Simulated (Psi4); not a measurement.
# wB97X-V/def2-TZVP run of SF2 (sulfur difluoride)

Aim: the vertical singlet–triplet gap of SF2 (sulfur difluoride) at wB97X-V/def2-TZVP, from 2 runs. 

The results are computed with Psi4 1.11.

**Experimental background.**

From NIST CCCBDB, for the gas: dipole moment 1.05 D.

The runs below are set against these values where they give the same quantity.

## Step 1: The molecule

The species is SF2 (3 atoms), meant as a singlet with charge 0. As SMILES, `FSF`. The coordinates come from a PBE0-D4/def2-TZVP relaxation.

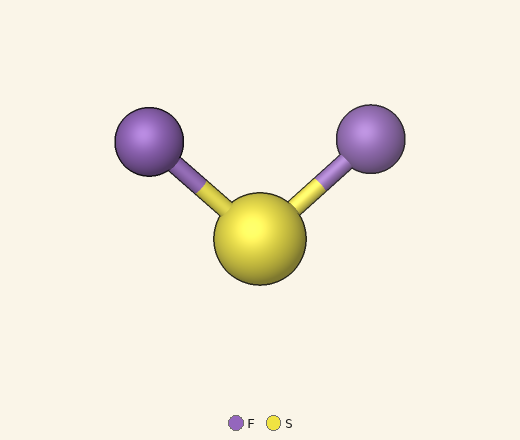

The structure, seen from a chosen angle (fluorine purple, sulfur yellow).

## Step 2: A single-point energy at wB97X-V/def2-TZVP

f2s.in

```
memory 2.2 GB

molecule {
  F
  S 1 1.590365
  F 2 1.59036 1 98.62365
  symmetry c1
  no_reorient
  no_com
}

set {
  reference rks
  puream true
  e_convergence 1e-09
  d_convergence 1e-08
  scf_type pk
  dft_radial_points 99
  dft_spherical_points 590
}

energy('wb97x-v/def2-TZVP')
```

Started as:

```bash
$ psi4 f2s.in f2s.out -n 1
```

f2s.out (excerpt; [...] marks lines left out):

```text
[...]
  Running in c1 symmetry.
[...]
  Nuclear repulsion =  113.601138216877061
[...]
  Multiplicity = 1
[...]
  Nalpha       = 17
  Nbeta        = 17
[...]
    Number of basis functions: 99
[...]
   @RKS iter   1:  -597.74913119756945   -2.70286e-01   4.30651e-03 ADIIS/DIIS
[...]
   @RKS iter  12:  -597.79954373156716   -3.41061e-13   1.63512e-09 DIIS
[...]
    Orbital Energies [Eh]
    ---------------------
    Doubly Occupied:
       1A    -88.997993     2A    -24.806604     3A    -24.806598
       4A     -8.163612     5A     -6.124166     6A     -6.119312
       7A     -6.104077     8A     -1.401993     9A     -1.359474
      10A     -0.865327    11A     -0.683701    12A     -0.645546
      13A     -0.630295    14A     -0.580097    15A     -0.562048
      16A     -0.538301    17A     -0.354779
[...]
  @RKS Final Energy:  -597.79954373156716
   => Energetics <=
    Nuclear Repulsion Energy =            113.6011382168770609
    One-Electron Energy =               -1053.8824107100717811
    Two-Electron Energy =                 376.8661860635627363
    DFT Exchange-Correlation Energy =     -34.5267779548192237
    Empirical Dispersion Energy =           0.0000000000000000
    VV10 Nonlocal Energy =                  0.1423206528839982
    Total Energy =                       -597.7995437315671552
[...]
 Multipole Moments:
 ------------------------------------------------------------------------------------
     Multipole            Electronic (a.u.)      Nuclear  (a.u.)        Total (a.u.)
 ------------------------------------------------------------------------------------
 L = 1.  Multiply by 2.5417464519 to convert [e a0] to [Debye]
 Dipole X            :          0.3584237           -0.6890614           -0.3306378
 Dipole Y            :          0.3081549           -0.5924411           -0.2842863
 Dipole Z            :         -0.0000000            0.0000000           -0.0000000
 Magnitude           :                                                    0.4360505
[...]
```

Wall time 59 s (1 thread of Intel Xeon at 2.50GHz (Skylake/Cascade Lake), shared host); peak memory 0.87 GiB.

## Step 3: The triplet, same level

calc.dat

```
memory 2.2 GB

molecule m {
  0 3
  F
  S 1 r2
  F 2 r3 1 a3

  r2 = 1.590365
  r3 = 1.59036
  a3 = 98.62365
  units angstrom
  symmetry c1
  no_reorient
  no_com
}

set {
  basis def2-TZVP
  reference uks
  puream true
  e_convergence 1e-09
  d_convergence 1e-08
  scf_type pk
  dft_radial_points 99
  dft_spherical_points 590
  maxiter 100
}

energy('wb97x-v')
```

Started as:

```bash
$ psi4 -i calc.dat -o calc.out -n 1
```

calc.out (excerpt; [...] marks lines left out):

```text
[...]
  Running in c1 symmetry.
[...]
  Nuclear repulsion =  113.601138216877061
[...]
  Multiplicity = 3
[...]
  Nalpha       = 18
  Nbeta        = 16
[...]
    Number of basis functions: 99
[...]
   @UKS iter   1:  -597.63804930385186   -1.59204e-01   4.46825e-03 ADIIS/DIIS
[...]
   @UKS iter  13:  -597.69851891409985   -3.41061e-12   3.69346e-09 DIIS
[...]
   @S^2 Observed:                2.005775476E+00
[...]
    Orbital Energies [Eh]
    ---------------------
    Alpha Occupied:
       1A    -89.022628     2A    -24.806588     3A    -24.806576
       4A     -8.182748     5A     -6.139707     6A     -6.137088
       7A     -6.136498     8A     -1.412221     9A     -1.367859
      10A     -0.895646    11A     -0.702099    12A     -0.654889
      13A     -0.654628    14A     -0.595258    15A     -0.565397
      16A     -0.565367    17A     -0.406607    18A     -0.254244
    Alpha Virtual:
      19A      0.045673    20A      0.316853    21A      0.329076
      22A      0.338877    23A      0.409300    24A      0.410199
      25A      0.418722    26A      0.461167    27A      0.490229
[...]
  @UKS Final Energy:  -597.69851891409985
   => Energetics <=
    Nuclear Repulsion Energy =            113.6011382168770609
    One-Electron Energy =               -1053.5657507223204448
    Two-Electron Energy =                 376.6523417382462071
    DFT Exchange-Correlation Energy =     -34.5283951924092847
    Empirical Dispersion Energy =           0.0000000000000000
    VV10 Nonlocal Energy =                  0.1421470455067174
    Total Energy =                       -597.6985189140997363
[...]
 Multipole Moments:
 ------------------------------------------------------------------------------------
     Multipole            Electronic (a.u.)      Nuclear  (a.u.)        Total (a.u.)
 ------------------------------------------------------------------------------------
 L = 1.  Multiply by 2.5417464519 to convert [e a0] to [Debye]
 Dipole X            :          0.5002416           -0.6890614           -0.1888198
 Dipole Y            :          0.4300844           -0.5924411           -0.1623568
 Dipole Z            :         -0.0000000            0.0000000           -0.0000000
 Magnitude           :                                                    0.2490234
[...]
```

Wall time 71 s (1 thread of Intel Xeon at 2.50GHz (Skylake/Cascade Lake), shared host); peak memory 0.87 GiB.

## Step 4: Results

Level: wB97X-V/def2-TZVP.

```
                                        quantity          value
                           singlet: total energy  -597.79954 Eh
                          singlet: dipole moment         1.11 D
                            singlet: HOMO energy       -9.65 eV
                            singlet: LUMO energy        0.76 eV
                          singlet: HOMO–LUMO gap       10.41 eV
                           triplet: total energy  -597.69852 Eh
                          triplet: dipole moment         0.63 D
     triplet: HOMO energy (highest over α and β)       -6.92 eV
      triplet: LUMO energy (lowest over α and β)       -1.99 eV
                                   triplet: ⟨S²⟩          2.006
vertical energy of the triplet above the singlet       2.749 eV
```

In words: At this shape the triplet lies 2.75 eV (63 kcal/mol) above the singlet. At wB97X-V/def2-TZVP: The measured dipole moment is 1.05 D (NIST CCCBDB); the computed value is 0.06 D (6 %) too high.
